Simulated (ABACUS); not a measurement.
# Run report: Pt, geometry relaxation (part 1 of 3)

Pt (1 atom in the cell), computed with Kohn-Sham DFT of a periodic cell, PBE, PseudoDojo NC SR 0.4.1 PBE standard, no spin polarisation (ABACUS 3.10.1).

The structure derives from a Materials Project entry. It belongs to a series of runs on one base structure; here: pressure_kbar = 50.

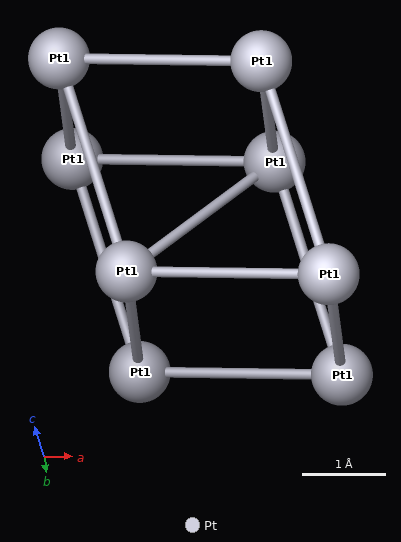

*The starting structure (ball-and-stick view of the cell of the calculation, seen at an oblique angle; atoms are numbered from 1 in the order of the input). An atom can appear more than once, as a periodic image.*

Near neighbours in the periodic cell (some may lie outside the picture): Pt has 8 Pt at 2.74 Å.

Input:
```python
"""ABACUS run from a structure file: ASE reads it, the script writes STRU, KPT and INPUT."""
import re
import subprocess
from ase.io import read
from ase.units import Bohr

atoms = read("POSCAR")
atoms = atoms[(-atoms.numbers).argsort(kind="stable")]  # ABACUS lists atoms element by element
pseudo = {'Pt': 'Pt.upf'}
orbital = {'Pt': 'Pt_confined-atom_7au_3s2p2d1f.orb'}
magmoms = None
kmesh = [8, 8, 8]
params = {
    'suffix': 'Pt',
    'calculation': 'cell-relax',
    'basis_type': 'lcao',
    'pseudo_dir': './',
    'orbital_dir': './',
    'symmetry': 1,
    'dft_functional': 'pbe',
    'ecutwfc': 100,
    'pseudo_rcut': 7,
    'nspin': 1,
    'nbands': 13,
    'ks_solver': 'genelpa',
    'smearing_method': 'fd',
    'smearing_sigma': 0.00367493,
    'scf_thr': 1e-07,
    'scf_nmax': 100,
    'mixing_type': 'broyden',
    'mixing_beta': 0.7,
    'cal_force': 1,
    'cal_stress': 1,
    'out_mul': 1,
    'relax_nmax': 60,
    'force_thr_ev': 0.02,
    'relax_method': 'cg',
    'out_stru': 1,
    'stress_thr': 0.5,
    'press1': 50,
    'press2': 50,
    'press3': 50,
}

symbols = atoms.get_chemical_symbols()
elements = list(dict.fromkeys(symbols))
lines = ["ATOMIC_SPECIES"] + [f"{e} {atoms.get_masses()[symbols.index(e)]:.4f} {pseudo[e]}" for e in elements]
if orbital:
    lines += ["", "NUMERICAL_ORBITAL"] + [orbital[e] for e in elements]
lines += ["", "LATTICE_CONSTANT", f"{1 / Bohr:.10f}", "", "LATTICE_VECTORS"]
lines += [" ".join(f"{x:.10f}" for x in v) for v in atoms.cell]
lines += ["", "ATOMIC_POSITIONS", "Direct"]
for e in elements:
    lines += ["", e, "0.0", str(symbols.count(e))]
    for i, p in enumerate(atoms.get_scaled_positions(wrap=False)):
        if symbols[i] == e:
            mag = "" if magmoms is None else " mag " + " ".join(str(x) for x in (magmoms[i] if isinstance(magmoms[i], list) else [magmoms[i]]))
            lines.append(" ".join(f"{x:.10f}" for x in p) + " 1 1 1" + mag)
open("STRU", "w").write("\n".join(lines) + "\n")
open("KPT", "w").write("K_POINTS\n0\nGamma\n%d %d %d 0 0 0\n" % tuple(kmesh))
open("INPUT", "w").write("INPUT_PARAMETERS\n" + "".join(f"{k:<20s}{v}\n" for k, v in params.items()))

done = subprocess.run(['mpirun', '-np', '4', 'abacus'])
if done.returncode:
    raise SystemExit(done.returncode)
log = open("OUT.Pt/running_cell-relax.log").read()
print("final energy (eV):", re.findall(r"FINAL_ETOT_IS (\S+)", log))
```

File POSCAR:
```
Pt
1.0
   -1.5842200000      1.5842200000      1.5842200000
    1.5842200000     -1.5842200000      1.5842200000
    1.5842200000      1.5842200000     -1.5842200000
Pt
1
Direct
    0.0000000000      0.0000000000      0.0000000000
```

File INPUT:
```
INPUT_PARAMETERS
suffix              Pt
calculation         cell-relax
basis_type          lcao
pseudo_dir          ./
orbital_dir         ./
symmetry            1
dft_functional      pbe
ecutwfc             100
pseudo_rcut         7
nspin               1
nbands              13
ks_solver           genelpa
smearing_method     fd
smearing_sigma      0.00367493
scf_thr             1e-07
scf_nmax            100
mixing_type         broyden
mixing_beta         0.7
cal_force           1
cal_stress          1
out_mul             1
relax_nmax          60
force_thr_ev        0.02
relax_method        cg
out_stru            1
stress_thr          0.5
press1              50
press2              50
press3              50
```

File STRU:
```
ATOMIC_SPECIES
Pt 195.0840 Pt.upf

NUMERICAL_ORBITAL
Pt_confined-atom_7au_3s2p2d1f.orb

LATTICE_CONSTANT
1.8897261258

LATTICE_VECTORS
-1.5842200000 1.5842200000 1.5842200000
1.5842200000 -1.5842200000 1.5842200000
1.5842200000 1.5842200000 -1.5842200000

ATOMIC_POSITIONS
Direct

Pt
0.0
1
-0.0000000000 0.0000000000 0.0000000000 1 1 1
```

File KPT:
```
K_POINTS
0
Gamma
8 8 8 0 0 0
```

Launched with:
```bash
OMP_NUM_THREADS=1 python run_abacus.py > log
```

The program's output:
```
ABACUS v3.10.1

               Atomic-orbital Based Ab-initio Computation at UStc

 ------------------------------------------------------------------------------------

 READING GENERAL INFORMATION
                           global_out_dir = OUT.Pt/
                           global_in_card = INPUT
                               pseudo_dir = ./
                              orbital_dir = ./
                                    DSIZE = 4
                                    GSIZE = 1

 READING UNITCELL INFORMATION
                                    ntype = 1
                  lattice constant (Bohr) = 1.88973
              lattice constant (Angstrom) = 1

 READING ATOM TYPE 1
                               atom label = Pt
                      L=0, number of zeta = 3
                      L=1, number of zeta = 2
                      L=2, number of zeta = 2
                      L=3, number of zeta = 1
             number of atom for this type = 1

                        TOTAL ATOM NUMBER = 1
DIRECT COORDINATES
    atom                   x                   y                   z     mag                  vx                  vy                  vz
taud_Pt1            0.0000000000        0.0000000000        0.0000000000  0.0000        0.0000000000        0.0000000000        0.0000000000

                          Volume (Bohr^3) = 107.326
                             Volume (A^3) = 15.904

 Lattice vectors: (Cartesian coordinate: in unit of a_0)
             -1.58422            +1.58422            +1.58422
             +1.58422            -1.58422            +1.58422
             +1.58422            +1.58422            -1.58422
 Reciprocal vectors: (Cartesian coordinate: in unit of 2 pi/a_0)
                   +0           +0.315613           +0.315613
            +0.315613                  +0           +0.315613
            +0.315613           +0.315613                  +0
 The esolver type has been set to : ksdft_lcao

                PAO radial cut off (Bohr) = 7

 Read in pseudopotential file is Pt.upf
                     pseudopotential type = NC
          exchange-correlation functional = PBE
                 nonlocal core correction = 1
                        valence electrons = 18
                                     lmax = 3
                           number of zeta = 4
                     number of projectors = 8
                           L of projector = 0
                           L of projector = 0
                           L of projector = 1
                           L of projector = 1
                           L of projector = 2
                           L of projector = 2
                           L of projector = 3
                           L of projector = 3
     initial pseudo atomic orbital number = 10

 SETUP THE ELECTRONS NUMBER
            electron number of element Pt = 18
      total electron number of element Pt = 18
            AUTOSET number of electrons:  = 18
                           occupied bands = 9
                                   NLOCAL = 26
                                   NBANDS = 13
                                   NBANDS = 13
                                   NLOCAL = 26

%%%%%%%%%%%%%%%%%%%%%%%%%%%%%%%%%%%%%%%%%%%%%%%%%%%%%%%%%%%%%%%%%%%%%%%%%%%%%%%%%%%%%%%%%%%%%%%%%%%%%%%%%%
 Warning: the number of valence electrons in pseudopotential > 10 for Pt: [Xe] 4f14 5d9 6s1
 Pseudopotentials with additional electrons can yield (more) accurate outcomes, but may be less efficient.
 If you're confident that your chosen pseudopotential is appropriate, you can safely ignore this warning.
%%%%%%%%%%%%%%%%%%%%%%%%%%%%%%%%%%%%%%%%%%%%%%%%%%%%%%%%%%%%%%%%%%%%%%%%%%%%%%%%%%%%%%%%%%%%%%%%%%%%%%%%%%

 SETUP THE PLANE WAVE BASIS
 energy cutoff for charge/potential (unit:Ry) = 400
            fft grid for charge/potential = [ 36, 36, 36 ]
                        fft grid division = [ 3, 3, 3 ]
        big fft grid for charge/potential = [ 12, 12, 12 ]
                                     nbxx = 432
                                     nrxx = 11664

 SETUP PLANE WAVES FOR CHARGE/POTENTIAL
                    number of plane waves = 14579
                         number of sticks = 809

 PARALLEL PW FOR CHARGE/POTENTIAL
     PROC   COLUMNS(POT)             PW
        1            203           3646
        2            202           3645
        3            202           3644
        4            202           3644
 --------------- sum -------------------
        4            809          14579
                            number of |g| = 168
                                  max |g| = 36.0593
                                  min |g| = 0

----------- Double Check Mixing Parameters Begin ------------
mixing_type: broyden
mixing_beta: 0.7
mixing_gg0: 1
mixing_gg0_min: 0.1
mixing_ndim: 8
----------- Double Check Mixing Parameters End ------------

 LATTICE VECTORS: (CARTESIAN COORDINATE: IN UNIT OF A0)
             -1.58422            +1.58422            +1.58422
             +1.58422            -1.58422            +1.58422
             +1.58422            +1.58422            -1.58422
                       right hand lattice = 1
                                   NORM_A = 2.74395
                                   NORM_B = 2.74395
                                   NORM_C = 2.74395
                           ALPHA (DEGREE) = 109.471
                           BETA  (DEGREE) = 109.471
                           GAMMA (DEGREE) = 109.471

 The lattice vectors have been changed (STRU_SIMPLE.cif)

(for optimal symmetric configuration:)
                             BRAVAIS TYPE = 2
                     BRAVAIS LATTICE NAME = 02. Cubic I (body-centered)
                                    ibrav = 2
                                    IBRAV = 2
                                  BRAVAIS = BODY CENTERED CUBIC
                       LATTICE CONSTANT A = 3.16844
Original cell was already a primitive cell.
                        ROTATION MATRICES = 48
              PURE POINT GROUP OPERATIONS = 48
                   SPACE GROUP OPERATIONS = 48
                              POINT GROUP = O_h
               POINT GROUP IN SPACE GROUP = O_h

 SETUP K-POINTS
                                    nspin = 1
                   Input type of k points = Monkhorst-Pack(Gamma)
                                   nkstot = 512
                       right hand lattice = 1
(for reciprocal lattice: )
                             BRAVAIS TYPE = 3
                     BRAVAIS LATTICE NAME = 03. Cubic F (face-centered)
                                    ibrav = 3
                       right hand lattice = 1
(for k-lattice: )
                             BRAVAIS TYPE = 3
                     BRAVAIS LATTICE NAME = 03. Cubic F (face-centered)
                                    ibrav = 3
                       right hand lattice = 1
                        ROTATION MATRICES = 48
                               nkstot_ibz = 29
K-POINTS REDUCTION ACCORDING TO SYMMETRY
     IBZ    DIRECT_X    DIRECT_Y    DIRECT_Z  WEIGHT  ibz2bz
       1  0.00000000  0.00000000  0.00000000  0.0020       0
       2 -0.12500000  0.12500000  0.00000000  0.0234       1
       3 -0.25000000  0.25000000  0.00000000  0.0234       2
       4 -0.37500000  0.37500000  0.00000000  0.0234       3
       5  0.50000000  0.50000000  0.00000000  0.0117       4
       6 -0.25000000  0.12500000  0.12500000  0.0469       9
       7 -0.12500000  0.37500000 -0.25000000  0.0938      10
       8  0.50000000  0.37500000  0.12500000  0.0938      11
       9  0.50000000  0.25000000  0.25000000  0.0469      18
      10  0.37500000  0.37500000  0.25000000  0.0469      19
      11 -0.12500000  0.37500000 -0.12500000  0.0156      73
      12  0.50000000  0.25000000  0.12500000  0.0469      74
      13  0.37500000  0.37500000  0.12500000  0.0234      75
      14 -0.12500000  0.12500000  0.12500000  0.0117      79
      15  0.37500000  0.25000000  0.25000000  0.0469      82
      16 -0.25000000  0.12500000  0.25000000  0.0469      86
      17 -0.37500000  0.37500000  0.12500000  0.0469      93
      18 -0.37500000  0.25000000  0.25000000  0.0469      94
      19  0.50000000  0.50000000  0.12500000  0.0234     100
      20  0.50000000  0.37500000  0.25000000  0.0938     101
      21  0.37500000  0.37500000  0.37500000  0.0156     109
      22  0.25000000  0.25000000  0.25000000  0.0039     146
      23  0.25000000  0.25000000 -0.25000000  0.0117     150
      24 -0.37500000  0.37500000  0.25000000  0.0469     157
      25  0.50000000  0.50000000  0.25000000  0.0234     164
      26  0.50000000  0.37500000  0.37500000  0.0469     165
      27 -0.37500000  0.37500000  0.37500000  0.0117     221
      28  0.50000000  0.50000000  0.37500000  0.0234     228
      29  0.50000000  0.50000000  0.50000000  0.0020     292

                               nkstot now = 29
[... K-POINTS DIRECT COORDINATES: 29 rows ...]

           k-point number in this process = 29
       minimum distributed K point number = 29
[... stars of the k points ...]

[... K-POINTS CARTESIAN COORDINATES: 29 rows ...]

[... K-POINTS DIRECT COORDINATES: 29 rows ...]

 SETUP PLANE WAVES FOR WAVE FUNCTIONS
     energy cutoff for wavefunc (unit:Ry) = 100
              fft grid for wave functions = [ 36, 36, 36 ]
                    number of plane waves = 3043
                         number of sticks = 281

 PARALLEL PW FOR WAVE FUNCTIONS
     PROC   COLUMNS(POT)             PW
        1             70            760
        2             70            760
        3             71            762
        4             70            761
 --------------- sum -------------------
        4            281           3043

 SET NONLOCAL PSEUDOPOTENTIAL PROJECTORS
 max number of nonlocal projetors among all species is 8

 -------------------------------------------
 STEP OF RELAXATION : 1
 -------------------------------------------

 SETUP SEARCHING RADIUS FOR PROGRAM TO SEARCH ADJACENT ATOMS
                  longest orb rcut (Bohr) = 7
   longest nonlocal projector rcut (Bohr) = 1.94
                     search radius (Bohr) = 17.9
              searching radius is (Bohr)) = 17.9
         searching radius unit is (Bohr)) = 1.89
                         PeriodicBoundary = 1
                        Radius(unit:lat0) = 9.46
                                   glayer = [ 6, 6, 6 ]
                             glayer_minus = [ 5, 5, 5 ]

Find the coordinate range of the input atom(unit:lat0).
                                  min_tau = [ -23.8, -23.8, -23.8 ]
                                  max_tau = [ 23.8, 23.8, 23.8 ]
                                BoxNumber = [ 11, 11, 11 ]

 SETUP EXTENDED REAL SPACE GRID FOR GRID INTEGRATION
                          real space grid = [ 36, 36, 36 ]
                 big cell numbers in grid = [ 12, 12, 12 ]
             meshcell numbers in big cell = [ 3, 3, 3 ]
                        extended fft grid = [ 20, 20, 20 ]
                dimension of extened grid = [ 53, 53, 53 ]
                            UnitCellTotal = 125
              Atom number in sub-FFT-grid = 1
    Local orbitals number in sub-FFT-grid = 26
                                ParaV.nnr = 25181
                                 init_chg = atomic

 LCAO ALGORITHM --------------- ION=   1  ELEC=   1--------------------------------

 Density error is 0.0557722396085
----------------------------------------------------------
     Energy           Rydberg                 eV
----------------------------------------------------------
 E_KohnSham     -261.1455519623      -3553.0675140425
 E_Harris       -263.9067991030      -3590.6362087425
 E_Fermi        1.6736054567         22.7705704145
----------------------------------------------------------

 LCAO ALGORITHM --------------- ION=   1  ELEC=   2--------------------------------

 Density error is 0.019320127968
----------------------------------------------------------
     Energy           Rydberg                 eV
----------------------------------------------------------
 E_KohnSham     -261.1649642584      -3553.3316318799
 E_Harris       -260.0499584310      -3538.1611993243
 E_Fermi        1.5793226124         21.4877865084
----------------------------------------------------------

 LCAO ALGORITHM --------------- ION=   1  ELEC=   3--------------------------------

 Density error is 0.0043288410096
----------------------------------------------------------
     Energy           Rydberg                 eV
----------------------------------------------------------
 E_KohnSham     -261.1680569628      -3553.3737102826
 E_Harris       -261.2935944592      -3555.0817355466
 E_Fermi        1.6086431078         21.8867123147
----------------------------------------------------------

 LCAO ALGORITHM --------------- ION=   1  ELEC=   4--------------------------------

 Density error is 0.000147064947592
----------------------------------------------------------
     Energy           Rydberg                 eV
----------------------------------------------------------
 E_KohnSham     -261.1680820613      -3553.3740517650
 E_Harris       -261.1689378560      -3553.3856954491
 E_Fermi        1.6050165272         21.8373701547
----------------------------------------------------------

 LCAO ALGORITHM --------------- ION=   1  ELEC=   5--------------------------------

 Density error is 2.76959165862e-05
----------------------------------------------------------
     Energy           Rydberg                 eV
----------------------------------------------------------
 E_KohnSham     -261.1680820566      -3553.3740517016
 E_Harris       -261.1666333864      -3553.3543415315
 E_Fermi        1.6049427816         21.8363667940
----------------------------------------------------------

 LCAO ALGORITHM --------------- ION=   1  ELEC=   6--------------------------------

 Density error is 7.64041721993e-07
----------------------------------------------------------
     Energy           Rydberg                 eV
----------------------------------------------------------
 E_KohnSham     -261.1680820607      -3553.3740517576
 E_Harris       -261.1680731701      -3553.3739307949
 E_Fermi        1.6049777598         21.8368426972
----------------------------------------------------------

 LCAO ALGORITHM --------------- ION=   1  ELEC=   7--------------------------------

 Density error is 4.08983620006e-08
```

Cost: the PBE cell relaxation behind this took 18 s on 4 MPI ranks of Intel Xeon Platinum 8488C (Sapphire Rapids). The host was shared, so the time is rough.
